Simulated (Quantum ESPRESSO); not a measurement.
# Phonon dispersion of ZnSe

Stilleite (ZnSe) in the cubic space group F4̄3m, a = 5.566 Å. Frequencies computed with LDA in Quantum ESPRESSO from force constants that density-functional perturbation theory gave on 4 × 4 × 4 wavevectors (a plane-wave cutoff of 680 eV and 8 × 8 × 8 k-points), at the computed lattice constants. The density of states beside it is slightly smoothed.

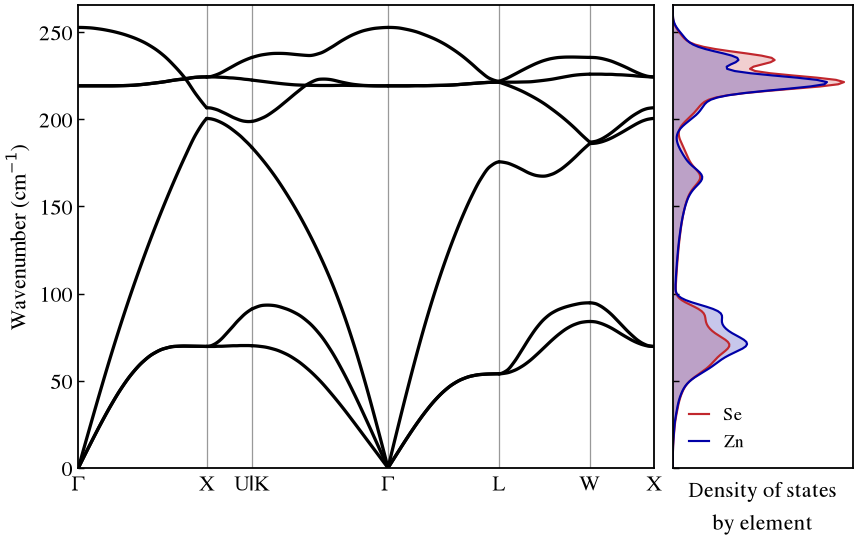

Six branches are drawn, three for each of the two atoms of the primitive cell. On the lines shown the spectrum ends at 253 cm⁻¹, at Γ. The density of states peaks near 221 cm⁻¹; half of all modes lie below 194 cm⁻¹. Along Γ–X, for example, the two lowest branches coincide: they are the transverse acoustic pair, which reaches 69.7 cm⁻¹ at X. The slopes of the acoustic branches next to Γ give speeds of sound towards X of 2.5 km/s for the two transverse waves and 4.3 km/s for the longitudinal one.

Wall times in the study that this comes from, which may hold more runs than are used here (LDA, ZnSe, 2 atoms, k-mesh 8×8×8, cutoff 50 Ry), on shared hosts:

| program | run | q-mesh | hardware | wall time |
| --- | --- | --- | --- | --- |
| Quantum ESPRESSO's pw.x | SCF | – | 4 MPI ranks of Intel Xeon 6975P-C (Granite Rapids) | 5.4 s |
| Quantum ESPRESSO's ph.x | phonons by linear response | 4×4×4 | 4 MPI ranks of Intel Xeon 6975P-C (Granite Rapids) | 23 min |
| Quantum ESPRESSO's matdyn.x | phonon dispersion | 4×4×4 | 1 thread of Intel Xeon 6975P-C (Granite Rapids) | 0.66 s |

Each time is that of one step. Some steps read the files of earlier runs, which need not all be listed here.

[This study's Quantum ESPRESSO runs used version 7.5.]
